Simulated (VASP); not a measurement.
## InNi2SbO6: pressure against volume, fitted and tested on a withheld row

System: InNi2SbO6, 1 In, 2 Ni, 1 Sb and 6 O in the cell, space group R3. From the study “InNi2SbO6 with PBEsol + U: from relaxation to properties”.

Method: PBEsol, DFT+U (Ni d 5 eV), spin-polarised from an antiferromagnetic start; plane waves and PAW (In_d, Ni, Sb, O) (VASP 6.6.1). Settings shared by all rows: PAW release PBE 64, 6×6×6 k-mesh, ENCUT 520 eV, ISMEAR 0, SIGMA 0.05 eV, starting moments 0.003 1.701 -1.707 -0.003 0.005 0.005 0.005 -0.004 -0.004 -0.004 μB. Spin-orbit coupling is left out, and with elements this heavy it would split and shift bands near the edges, and it can change the kind of a small gap. Only the typed magnetic starts were tried, so the magnetic ground state may differ and with it the other results. No search among competing phases was made, and a listed structure need not be the one stable at ambient conditions. All values are for a static lattice at zero temperature.

Each row is one run; the cell is scaled evenly and the fractional positions agree within 0.0002.

Results; the value marked ? is withheld:

```csv
volume (Å³/atom),pressure (GPa)
10.251,13.95
10.47,8.76
10.688,4.13
10.906,-0.01
11.124,-3.70
11.342,-6.99
11.56,?
```

Q: Fit the rows given and predict the pressure at volume = 11.56 Å³/atom.

**Law.** The bulk modulus is B = −dP/d ln V, and it changes with volume, so the pressure is fitted as a parabola in u = ln(V/10.906). In symbols, P = c0 + c1 u + c2 u², with pressure in GPa.

**Fit.** Least squares on 6 rows gives c0 = -0.01606, c1 = -196.15 and c2 = 471.503.

```csv
volume (Å³/atom),u,computed,fit,computed − fit
10.251,-0.061938,13.95,13.942,0.008
10.47,-0.040799,8.76,8.772,-0.012
10.688,-0.020191,4.13,4.137,-0.007
10.906,0,-0.01,-0.016,0.006
11.124,0.019792,-3.70,-3.714,0.014
11.342,0.0392,-6.99,-6.981,-0.009
```

At V = 10.906, where u = 0, the slope gives B = −dP/d ln V = 196 GPa. The fit crosses zero pressure at u = -8.2e-5, V = 10.91 Å³/atom.

Shape and fractional positions are held, so this modulus can lie above that of a cell free to relax.

**Prediction.** At volume = 11.56 Å³/atom, u = 0.058238, so the law predicts -9.840 GPa. The computed value is -9.93 GPa, 0.090 below the prediction (0.9 % of it). The row lies beyond the fitted rows, so this is an extrapolation. The miss is 9.3 times the rms residual of the fit, 0.010.

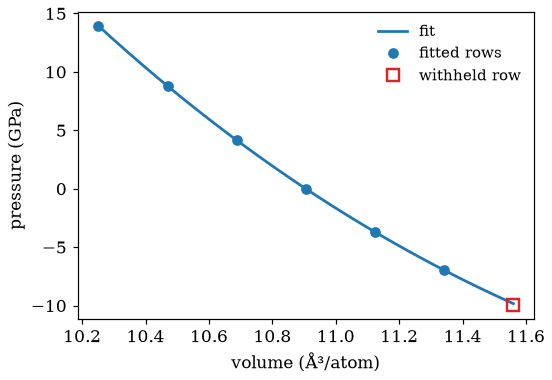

The rows, the fitted law and the withheld row.

Wall times in the study that this comes from, which may hold more runs than are used here (VASP, SCF, PBEsol+U, spin-polarised, InNi2SbO6, 10 atoms, k-mesh 6×6×6, cutoff 520 eV): 7 runs, 49 to 68 s each, on 8 MPI ranks of Intel Xeon 6975P-C (Granite Rapids), shared host.

[Lines on the potential files, build, host, timing and source positions are cut from VASP's logs without a mark.]

[Logs are printed without paths, hosts, clocks, repeated set-up lines and the standing remarks that a program may print on its own settings, such as how far it seeks lower states.]

[Hosts, paths, dates, database ids (printed as entryN), source tags and the programs' standing remarks are cut or masked in the printed files.]

[A measured line is paired with the nearest computed mode of its activity, which favours agreement.]

[In band tables of VASP the shares of atoms and orbitals are scaled to a sum of 1 inside the atoms' spheres.]
